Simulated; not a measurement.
# Band gap of BaNaCeNbO6 (F-43m) from density functionals to GW

Aim: the gap of BaNaCeNbO6 (F-43m) at several levels of theory on one structure, with the time that each takes.

Program: an electronic-structure code. Level of theory: density functionals, hybrids and G0W0, plane waves, PAW. Results are calculated unless marked as measured.

In doubt: a part-filled 4f shell, where there is one, can sit in one of many states (step 5), so energies may not be the lowest and differences between runs may mislead; derivatives with an open 4f shell can jump between states (step 5), which bears on forces and vibrations.

## (1) The starting structure

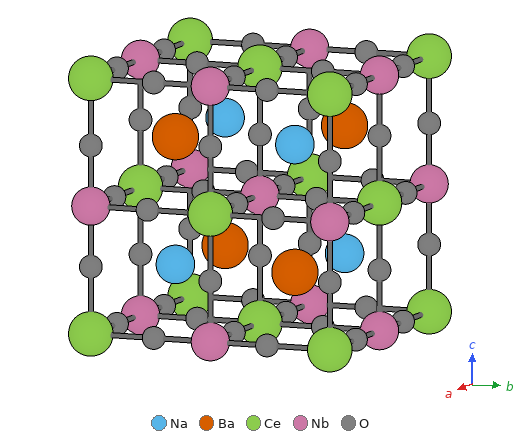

The cell as given, slightly off an axis (sodium blue, barium orange, cerium green, niobium pink, oxygen grey). This picture shows the conventional cell, with its axes. Some periodic images of atoms are drawn too.

The cell and positions are those that the Materials Project relaxed with its own functionals (PBE, PBE+U or r2SCAN), kept fixed. In the band run's own cell and settings the largest force is 0.41 eV/Å. Spin-orbit coupling is left out unless a step names it.

The logs state that the PAW files were generated under PBE.

## (2) LDA on the 6×6×6 mesh

This step: DFT, LDA, plane waves, PAW; PAW set soft_1.

Input file input.yaml:

```yaml
crystal:
  lattice:
    - [0.0, 4.26253043, 4.26253043]
    - [4.26253043, 0.0, 4.26253043]
    - [4.26253043, 4.26253043, 0.0]
  atoms:
    - { symbol: Na, position: [0.25, 0.25, 0.25] }
    - { symbol: Ba, position: [0.75, 0.75, 0.75] }
    - { symbol: Ce, position: [0.0, 0.0, 0.0] }
    - { symbol: Nb, position: [0.5, 0.5, 0.5] }
    - { symbol: O, position: [0.73710248, 0.26289752, 0.26289752] }
    - { symbol: O, position: [0.26289752, 0.73710248, 0.73710248] }
    - { symbol: O, position: [0.73710248, 0.73710248, 0.26289752] }
    - { symbol: O, position: [0.26289752, 0.26289752, 0.73710248] }
    - { symbol: O, position: [0.26289752, 0.73710248, 0.26289752] }
    - { symbol: O, position: [0.73710248, 0.26289752, 0.73710248] }
kpoints:
  mp_grid: { grid: [6, 6, 6] }
  band_path:
    path:
      - [0.0, 0.0, 0.0]
      - [-0.5, -0.5, 0.0]
      - [-0.375, -0.375, 0.25]
      - [-0.375, 0.0, 0.375]
      - [0.0, 0.0, 0.5]
      - [-0.5, -0.25, 0.25]
    npoints: 1
hamiltonian:
  xc: lda
  pseudopotentials: { kind: paw, paw: { folder: soft_1 }, xc_functional: pbe }
scf:
  occupations: { method: fixed }
  n_extra_bands: 7
output:
  eigenvalues: true
  forces: true
  stress: true
```

On the command line:

```bash
$ dft run input.yaml --threads 2 --pin off --max-ram 92160MiB --backend cuda --events-out ev --progress --plain --runs-dir out --devices 1 --max-vram 13GiB
```

Numbers of over 12 decimals in the logs are rounded to 6 here.

Output:

```text
scf.n_extra_bands = 7 over 40 filled bands (N_el = 80.0): the run solves 47 bands
GPUs: using 1 of 1 available (devices: 1).
Engine: dft, x86_64-unknown-linux-gnu
Pseudopotentials: kind: paw
Pseudopotential: Na, paw, valence charge 9, recommended cutoff 420 eV (normal), soft_1/Na.paw
Pseudopotential: Ba, paw, valence charge 10, recommended cutoff 420 eV (normal), soft_1/Ba.paw
Pseudopotential: Ce, paw, valence charge 12, recommended cutoff 420 eV (normal), soft_1/Ce.paw
Pseudopotential: Nb, paw, valence charge 13, recommended cutoff 420 eV (normal), soft_1/Nb.paw
Pseudopotential: O, paw, valence charge 6, recommended cutoff 420 eV (normal), soft_1/O.paw
Functional definition: SPW92
  exchange = slater_x
  correlation = pw_c
device memory: the entry about to start is reckoned to put 3.2 GiB on a device that reports 24.8 GiB free (of which the cap on the GPU budget leaves the run 13.0 GiB)
GPU FFT provider: cuFFT
GPU libraries: cuBLAS 13.8.2, cuFFT 12.4.0, cuSOLVER 12.3.4
Crystal: 10 atoms, lattice volume = 154.893 Å³
Basis set: ecut = 420 eV, 2975 PW (Γ)
Bands: 47, of which v1, the nominal top of the filled ones, is band 40 counted from 1 (39 counted from 0)
Symmetry: 24 space group operations
Space group: F-43m (ITA 216), of the structure as read, at distance tolerance 5.4e-5 Å
k-points: 16 of 216 (time reversal used)
Non-local potential: Na, projectors of the file, l = 0: 3, l = 1: 2, l = 2: 1
Non-local potential: Ba, projectors of the file, l = 0: 3, l = 1: 2, l = 2: 2, l = 3: 2
Non-local potential: Ce, projectors of the file, l = 0: 3, l = 1: 2, l = 2: 2, l = 3: 3
Non-local potential: Nb, projectors of the file, l = 0: 3, l = 1: 2, l = 2: 2, l = 3: 1
Non-local potential: O, projectors of the file, l = 0: 2, l = 1: 2, l = 2: 1
PAW form: soft (Blöchl's): semilocal exchange-correlation on the pseudo side does not see the compensation charge
PAW frozen core: Na, regenerated for the run's functional, and the local potential with it (the file was generated under x = pbe(κ = 0.804, μ = 0.219515), c = pbe(β = 0.066725))
PAW frozen core: Ba, regenerated for the run's functional, and the local potential with it (the file was generated under x = pbe(κ = 0.804, μ = 0.219515), c = pbe(β = 0.066725))
PAW frozen core: Ce, regenerated for the run's functional, and the local potential with it (the file was generated under x = pbe(κ = 0.804, μ = 0.219515), c = pbe(β = 0.066725))
PAW frozen core: Nb, regenerated for the run's functional, and the local potential with it (the file was generated under x = pbe(κ = 0.804, μ = 0.219515), c = pbe(β = 0.066725))
PAW frozen core: O, regenerated for the run's functional, and the local potential with it (the file was generated under x = pbe(κ = 0.804, μ = 0.219515), c = pbe(β = 0.066725))
PAW one-centre angular grid: Na, 110 points (default); XC on 64 Gauss nodes
PAW one-centre angular grid: Ba, 194 points (default); XC on 64 Gauss nodes
PAW one-centre angular grid: Ce, 590 points (default); XC on 64 Gauss nodes
PAW one-centre angular grid: Nb, 590 points (default); XC on 64 Gauss nodes
PAW one-centre angular grid: O, 110 points (default); XC on 64 Gauss nodes
Initial density: superposition of atomic densities (chi_scale 0.1, normalization cell, long waves kept (reshape's long-wave potential 0.01 eV rms))
Initial wavefunctions: pseudopotential atomic-orbital guess
GPU buffer pool allocated for 91125 grid points (all kernels)
GPU transforms: local potential and band sums: pruned to the plane-wave sphere, on 45×45×45
Functional: x = slater, c = lda
SCF iter   1: F=—  HF=-21437.782642 eV  |F-HF|=—  |Δ(HF+E_count)|=         —  Δρ=1.89e-1  dr2=1.07e2  ethr=3.10e-3  ⟨swp⟩=4.1  Hψ=2720  notcnv=0  defer=39
preconditioner: auto → Resta (q_TF=auto, 2.444 Å⁻¹)  ε∞=10.0  [insulator: Δε(μ)=0.000 eV  Ē_g=7.698 eV  n_scr=26 (ndim 8)  ℏωp=23.1 eV  f_vac=0.000  ε∞_Penn≈10.0]
SCF iter   2: F=—  HF=-21445.128281 eV  |F-HF|=—  |Δ(HF+E_count)|=    7.35e0  Δρ=1.44e-1  dr2=3.46e1  ethr=3.10e-3  ⟨swp⟩=4.8  Hψ=2423  notcnv=0  defer=63
SCF iter   3: F=—  HF=-21435.867977 eV  |F-HF|=—  |Δ(HF+E_count)|=    9.26e0  Δρ=8.34e-2  dr2=1.19e1  ethr=3.10e-3  ⟨swp⟩=3.1  Hψ=1626  notcnv=0  defer=64
SCF iter   4: F=—  HF=-21431.663260 eV  |F-HF|=—  |Δ(HF+E_count)|=    4.20e0  Δρ=1.83e-2  dr2=9.87e-1  ethr=3.10e-3  ⟨swp⟩=4.7  Hψ=2494  notcnv=0  defer=50
SCF iter   5: F=—  HF=-21432.443023 eV  |F-HF|=—  |Δ(HF+E_count)|=   7.80e-1  Δρ=9.19e-2  dr2=1.90e1  ethr=1.23e-3  ⟨swp⟩=4.1  Hψ=1599  notcnv=0  defer=60  recentre
SCF iter   6: F=—  HF=-21432.332610 eV  |F-HF|=—  |Δ(HF+E_count)|=   1.10e-1  Δρ=4.12e-2  dr2=3.65e0  ethr=1.23e-3  ⟨swp⟩=4.8  Hψ=2352  notcnv=0  defer=60
SCF iter   7: F=—  HF=-21431.816960 eV  |F-HF|=—  |Δ(HF+E_count)|=   5.16e-1  Δρ=2.92e-2  dr2=1.87e0  ethr=1.23e-3  ⟨swp⟩=3.4  Hψ=1552  notcnv=0  defer=63
SCF iter   8: F=—  HF=-21431.560693 eV  |F-HF|=—  |Δ(HF+E_count)|=   2.56e-1  Δρ=1.73e-2  dr2=6.61e-1  ethr=1.23e-3  ⟨swp⟩=3.5  Hψ=1462  notcnv=0  defer=52
SCF iter   9: F=—  HF=-21431.471731 eV  |F-HF|=—  |Δ(HF+E_count)|=   8.90e-2  Δρ=7.06e-3  dr2=1.10e-1  ethr=8.26e-4  ⟨swp⟩=3.3  Hψ=1153  notcnv=0  defer=48
SCF iter  10: F=—  HF=-21431.458999 eV  |F-HF|=—  |Δ(HF+E_count)|=   1.27e-2  Δρ=2.13e-3  dr2=1.00e-2  ethr=1.38e-4  ⟨swp⟩=3.2  Hψ=976  notcnv=0  defer=55
SCF iter  11: F=—  HF=-21431.458002 eV  |F-HF|=—  |Δ(HF+E_count)|=   9.97e-4  Δρ=8.46e-5  dr2=7.83e-6  ethr=1.25e-5  ⟨swp⟩=3.3  Hψ=1400  notcnv=0  defer=69
SCF iter  12: F=—  HF=-21431.458055 eV  |F-HF|=—  |Δ(HF+E_count)|=   5.29e-5  Δρ=1.04e-4  dr2=2.53e-5  ethr=9.79e-9  ⟨swp⟩=2.1  Hψ=1352  notcnv=0  defer=67
SCF iter  13: F=—  HF=-21431.458052 eV  |F-HF|=—  |Δ(HF+E_count)|=   2.93e-6  Δρ=2.08e-5  dr2=1.13e-6  ethr=9.79e-9  ⟨swp⟩=2.1  Hψ=977  notcnv=0  defer=64
SCF iter  14: F=—  HF=-21431.458052 eV  |F-HF|=—  |Δ(HF+E_count)|=   9.48e-8  Δρ=1.36e-5  dr2=3.31e-7  ethr=1.41e-9  ⟨swp⟩=2.0  Hψ=959  notcnv=0  defer=63
SCF iter  15: F=-21431.458052 eV  HF=-21431.458052 eV  |F-HF|=5.58e-9  |Δ(HF+E_count)|=   4.36e-8  Δρ=1.46e-6  dr2=6.33e-9  ethr=1.25e-10  ⟨swp⟩=10.9  Hψ=3396  notcnv=0
SCF 1 converged in 15 iterations: F = -21431.458052 eV  dr2 = 6.33e-9
[...]
device memory: the entry about to start is reckoned to put 2.2 GiB on a device that reports 24.8 GiB free (of which the cap on the GPU budget leaves the run 13.0 GiB)
NSCF: frozen V_eff on 6 k-points
SCF converged after 15 iterations
Free energy (F): -21431.458052 eV
Harris-Foulkes:  -21431.458052 eV  (|F-HF|=5.58e-9)
Internal energy: -21431.458052 eV  (E = F + TS)
E sigma→0 (E₀):  -21431.458052 eV
Fermi energy:    7.178213 eV
--- Per-component energies (eV) ---
  E_band       = -473.959837
  E_kinetic    = 1882.188687
  E_local      = -5281.134739  (includes V_loc(G=0)·N_el)
  E_nonlocal   = 894.444446
  E_hartree    = 1866.108988
  E_xc         = -966.577187
  E_vxc        = -1092.068730  (∫ρ·V_xc dr)
  E_paw        = -14577.862147  (= ΣΔE_a)
  E_vpaw       = -609.612720  (= ΣTr[D̂ρ^β])
  E_aug_tail   = 0.004646  (compensation charges beyond the density's cutoff)
  E_ewald      = -5250.495903
  E_core_change = 1.865158  (= ΣΔE_core)
  E_smearing   = -0.000000  (= −TS)
  E_closure    = -0.000000  (closes the sum)
  Σ components = -21431.458052   (vs F -21431.458052, Δ=0.00e0)
--- Forces (eV/Å), atoms counted from 1 ---
  atom   1  Na     0.00000000    -0.00000000    -0.00000000
  atom   2  Ba    -0.00000000     0.00000000     0.00000000
  atom   3  Ce     0.00000000    -0.00000000     0.00000000
  atom   4  Nb    -0.00000000     0.00000000    -0.00000000
  atom   5  O      0.54686725    -0.00000000     0.00000000
  atom   6  O     -0.54686725     0.00000000     0.00000000
  atom   7  O     -0.00000000     0.00000000    -0.54686725
  atom   8  O     -0.00000000    -0.00000000     0.54686725
  atom   9  O      0.00000000     0.54686725    -0.00000000
  atom  10  O     -0.00000000    -0.54686725     0.00000000
  max |Σ_I F_I| component: 1.16e-16 eV/Å
--- Stress (GPa, compression-positive) ---
       -9.600297       0.000000       0.000000
        0.000000      -9.600297       0.000000
       -0.000000       0.000000      -9.600297
  P = ⅓ Tr σ = -9.6003 GPa (-96.003 kbar)
--- Band table (eV; the first three rows and the last of 16) ---
  k-point 0: bands = [... 36 lower, 6.5292, 7.1782, 7.1782, 7.1782, 9.1752, 9.4685, 9.4685, 9.4685, ... 3 higher]
  k-point 1: bands = [... 36 lower, 6.3794, 7.0853, 7.0853, 7.0980, 9.1791, 9.3658, 9.3658, 9.4846, ... 3 higher]
  k-point 2: bands = [... 36 lower, 6.2972, 6.8440, 6.8440, 6.9016, 9.1855, 9.2784, 9.2784, 9.5149, ... 3 higher]
  k-point 15: bands = [... 36 lower, 6.2678, 6.6528, 6.8150, 7.0468, 9.1921, 9.3913, 9.4351, 9.4356, ... 3 higher]
```

The job ended after 5.3 s (1 × NVIDIA H100 80GB HBM3 (shared by 6 runs) with 2 threads of AMD EPYC 7R13 (Zen 3), shared host; peak memory 0.98 GiB; 5.9 s of CPU time).

Reading the cycles: dr2 is the Hartree energy of the density residual (eV), the measure of convergence; HF is the Harris–Foulkes estimate of the energy, which meets the free energy F at convergence.

Numbers from this step:

- pressure: -9.600 GPa
- gap: 1.997 eV
- valence top at: Γ
- conduction bottom at: Γ
- least direct gap: 1.997 eV

Over mesh and listed points the gap is 1.997 eV, direct, at k = Γ. The pressure in this cell is -10 GPa; the cell is kept. The program's warnings for this run: metallic iterate.

## (3) PBEsol on the 6×6×6 mesh

This step: DFT, PBEsol, plane waves, PAW; PAW set soft_1.

input.yaml: that of step 2 with these lines changed.

```diff
@@ -28,3 +28,3 @@
 hamiltonian:
-  xc: lda
+  xc: pbesol
   pseudopotentials: { kind: paw, paw: { folder: soft_1 }, xc_functional: pbe }
@@ -37 +37,5 @@
   stress: true
+  write_density: true
+  write_potential: true
+  elf: true
+  volumetric_format: npy
```

Output:

```text
[...]
GPUs: using 1 of 1 available (devices: 1).
[...]
GPU FFT provider: cuFFT
GPU libraries: cuBLAS 13.8.2, cuFFT 12.4.0, cuSOLVER 12.3.4
Crystal: 10 atoms, lattice volume = 154.893 Å³
Basis set: ecut = 420 eV, 2975 PW (Γ), exchange–correlation on 90×90×90 points (8 copies of the dense FFT grid, shifted against one another)
Bands: 47, of which v1, the nominal top of the filled ones, is band 40 counted from 1 (39 counted from 0)
Symmetry: 24 space group operations
[...]
k-points: 16 of 216 (time reversal used)
[...]
GPU buffer pool allocated for 91125 grid points (all kernels)
[...]
SCF iter   1: F=—  HF=-21703.049996 eV  |F-HF|=—  |Δ(HF+E_count)|=         —  Δρ=1.58e-1  dr2=7.99e1  ethr=3.10e-3  ⟨swp⟩=4.0  Hψ=2656  notcnv=0  defer=41
[...]
atom   5  O      0.46017688    -0.00000000     0.00000000
  atom   6  O     -0.46017688     0.00000000    -0.00000000
  atom   7  O     -0.00000000     0.00000000    -0.46017688
  atom   8  O      0.00000000     0.00000000     0.46017688
  atom   9  O      0.00000000     0.46017688    -0.00000000
  atom  10  O     -0.00000000    -0.46017688     0.00000000
  max |Σ_I F_I| component: 1.67e-16 eV/Å
--- Stress (GPa, compression-positive) ---
       -6.251390      -0.000000      -0.000000
        0.000000      -6.251390       0.000000
       -0.000000       0.000000      -6.251390
  P = ⅓ Tr σ = -6.2514 GPa (-62.514 kbar)
--- Band table (eV; the first three rows and the last of 16) ---
  k-point 0: bands = [... 36 lower, 6.7758, 7.4212, 7.4212, 7.4212, 9.4476, 9.7443, 9.7443, 9.7443, ... 3 higher]
  k-point 1: bands = [... 36 lower, 6.6273, 7.3291, 7.3291, 7.3413, 9.4510, 9.6408, 9.6408, 9.7602, ... 3 higher]
  k-point 2: bands = [... 36 lower, 6.5447, 7.0890, 7.0890, 7.1451, 9.4567, 9.5537, 9.5537, 9.7903, ... 3 higher]
  k-point 15: bands = [... 36 lower, 6.5162, 6.8999, 7.0644, 7.2918, 9.4626, 9.6668, 9.7106, 9.7115, ... 3 higher]
[key lines of the parts left out:]
SCF converged after 13 iterations
Free energy (F): -21697.303328 eV
Fermi energy:    7.421249 eV
```

Elapsed: 6.4 s, on 1 × NVIDIA H100 80GB HBM3 (shared by 6 runs) with 2 threads; peak memory 1 GiB.

This step gave:

* pressure: -6.251 GPa
* gap: 2.026 eV
* valence top at: Γ
* conduction bottom at: Γ
* least direct gap: 2.026 eV

Over mesh and listed points the gap is 2.026 eV, direct, at k = Γ. The pressure in this cell is -6 GPa; the cell is kept. PBEsol against LDA: 2.026 − 1.997 = +0.029 eV, with the same mesh, files and cutoff, and both edges at the same k points.

## (4) PBE on the 6×6×6 mesh

Levels along a band path and on the mesh show where this functional puts the band edges.

This step: DFT, PBE, plane waves, PAW; PAW set soft_1.

input.yaml, the sections that differ from step 3:

```yaml
kpoints:
  mp_grid: { grid: [6, 6, 6] }
  band_path:
    path:
      - [[0.0, 0.0, 0.0], [-0.5, -0.5, 0.0], [-0.375, -0.375, 0.25]]
      - [[-0.375, 0.0, 0.375], [0.0, 0.0, 0.0], [0.0, 0.0, 0.5], [-0.5, -0.25, 0.25], [-0.5, -0.5, 0.0]]
    npoints: 10
hamiltonian:
  xc: pbe
  pseudopotentials: { kind: paw, paw: { folder: soft_1 } }
scf:
  occupations: { method: fermi_dirac, width: 0.02 }
  n_extra_bands: 7
# crystal, output: as in step 3
```

Output:

```text
[...]
GPUs: using 1 of 1 available (devices: 1).
[...]
GPU FFT provider: cuFFT
GPU libraries: cuBLAS 13.8.2, cuFFT 12.4.0, cuSOLVER 12.3.4
Crystal: 10 atoms, lattice volume = 154.893 Å³
Basis set: ecut = 420 eV, 2975 PW (Γ), exchange–correlation on 90×90×90 points (8 copies of the dense FFT grid, shifted against one another)
[...]
k-point 0: bands = [... 36 lower, 6.9149, 7.5595, 7.5595, 7.5595, 9.5840, 9.8836, 9.8836, 9.8836, ... 3 higher]
  k-point 1: bands = [... 36 lower, 6.7710, 7.4693, 7.4693, 7.4810, 9.5872, 9.7880, 9.7880, 9.8991, ... 3 higher]
  k-point 2: bands = [... 36 lower, 6.6976, 7.2337, 7.2337, 7.2878, 9.5926, 9.7016, 9.7016, 9.9284, ... 3 higher]
  k-point 15: bands = [... 36 lower, 6.6708, 7.0416, 7.2049, 7.4317, 9.5982, 9.8105, 9.8511, 9.8519, ... 3 higher]
[key lines of the parts left out:]
SCF converged after 11 iterations
Free energy (F): -21982.098366 eV
Fermi energy:    8.548406 eV
P = ⅓ Tr σ = -2.0572 GPa (-20.572 kbar)
```

Elapsed: 14 s, on 1 × NVIDIA H100 80GB HBM3 (shared by 6 runs) with 2 threads; peak memory 1 GiB.

This step gave:

| Quantity | Value |
| --- | --- |
| pressure | -2.057 GPa |
| gap | 2.024 eV |
| valence top at | Γ |
| conduction bottom at | Γ |
| least direct gap | 2.024 eV |

Over mesh and path the gap is 2.024 eV, direct, at k = Γ. PBE against PBEsol: 2.024 − 2.026 = −0.002 eV, with the same mesh, files and cutoff, and both edges at the same k points.

## (5) PBE+SOC on the 6×6×6 mesh

This run has two-component orbitals with spin-orbit coupling.

This step: DFT, PBE with spin-orbit coupling, plane waves, PAW; PAW set soft_1.

input.yaml: that of step 4 with these lines changed.

```diff
@@ -20,11 +20,18 @@
     path:
-      - [[0.0, 0.0, 0.0], [-0.5, -0.5, 0.0], [-0.375, -0.375, 0.25]]
-      - [[-0.375, 0.0, 0.375], [0.0, 0.0, 0.0], [0.0, 0.0, 0.5], [-0.5, -0.25, 0.25], [-0.5, -0.5, 0.0]]
-    npoints: 10
+      - [0.0, 0.0, 0.0]
+      - [-0.5, -0.5, 0.0]
+      - [-0.375, -0.375, 0.25]
+      - [-0.375, 0.0, 0.375]
+      - [0.0, 0.0, 0.5]
+      - [-0.5, -0.25, 0.25]
+    npoints: 1
 hamiltonian:
   xc: pbe
-  pseudopotentials: { kind: paw, paw: { folder: soft_1 } }
+  pseudopotentials: { kind: paw_fr, paw: { folder: soft_1 } }
 scf:
-  occupations: { method: fermi_dirac, width: 0.02 }
-  n_extra_bands: 7
+  occupations: { method: fixed }
+  n_extra_bands: 14
+magnetization:
+  noncollinear: true
+  spin_orbit: true
 output:
@@ -33,5 +40 @@
   stress: true
-  write_density: true
-  write_potential: true
-  elf: true
-  volumetric_format: npy
```

Output:

```text
[...]
GPUs: using 1 of 1 available (devices: 1).
[...]
non-collinear run that drives no moment, with spin-orbit: no starting moment large enough to seed its density (crystal.atoms[].spin), no starting occupations that ask for one, no magnetisation constraint and no magnetic field, so the semilocal B_xc is pinned to zero
[...]
k-point 0: bands = [... 76 lower, 7.5610, 7.5610, 7.5610, 7.5610, 9.5270, 9.5270, 9.8836, 9.8836, ... 10 higher]
  k-point 1: bands = [... 76 lower, 7.4789, 7.4790, 7.4790, 7.4797, 9.5187, 9.5187, 9.7633, 9.7783, ... 10 higher]
  k-point 2: bands = [... 76 lower, 7.2523, 7.2533, 7.2845, 7.2845, 9.5060, 9.5060, 9.6593, 9.6665, ... 10 higher]
  k-point 15: bands = [... 76 lower, 7.2003, 7.2270, 7.4271, 7.4426, 9.5214, 9.5341, 9.7907, 9.7986, ... 10 higher]
[key lines of the parts left out:]
SCF converged after 14 iterations
Magnetization: |M| = 0.0000 μB,  M = (+0.0000, +0.0000, +0.0000) μB
Free energy (F): -21993.805600 eV
Fermi energy:    7.561000 eV
P = ⅓ Tr σ = -2.0999 GPa (-20.999 kbar)
```

The job ended after 14 s (1 × NVIDIA H100 80GB HBM3 (shared by 6 runs) with 2 threads; peak memory 1.2 GiB; 14 s of CPU time).

This step gave:

```yaml
pressure: -2.100 GPa
gap: 1.940 eV
valence_top_at: Γ
conduction_bottom_at: L
least_direct_gap: 1.966 eV
```

Over mesh and listed points the gap is 1.940 eV, from k = Γ to k = (0.000, 0.000, 0.500). The least direct gap found is 1.966 eV, at k = Γ. PBE+SOC against PBE: 1.940 − 2.024 = −0.084 eV. Mesh, set of files and cutoff are the same, but the conduction bottom lies at another k point, so this need not be the shift of one pair of states. The spin-orbit run sees mesh and listed points alone, so its gap is an upper bound: the coupling can move an edge off these points, the more so as this crystal has no centre of inversion, and the change over the zone, its sign included where it is small, is not known.

(Part 1 of 3 ends here.)

[Paths, hosts, dates, memory and timing lines, banners, echoed tables and standing remarks are left out of the program output.]

[Logs are printed without paths, hosts, clocks, repeated set-up lines and the standing remarks that a program may print on its own settings, such as how far it seeks lower states.]

[Runs of the session that timed out or met a known fault of the program may be left out.]

[Cells called generated may have been cut or substituted from an entry of the Crystallography Open Database or the Materials Project.]

[Hosts, paths, dates, database ids (printed as entryN), source tags and the programs' standing remarks are cut or masked in the printed files.]

[Where an RPA ε∞ is given, it is that of the G0W0 mesh and is not shown converged in it. Names of k-points follow the symmetry that the program found, which can be lower than the space group named. Band edges on a path are those of the sampled points; other points can move an edge, and change direct to indirect where valleys lie close.]

[Hybrid gaps are those of their k-mesh and are not shown converged in it.]
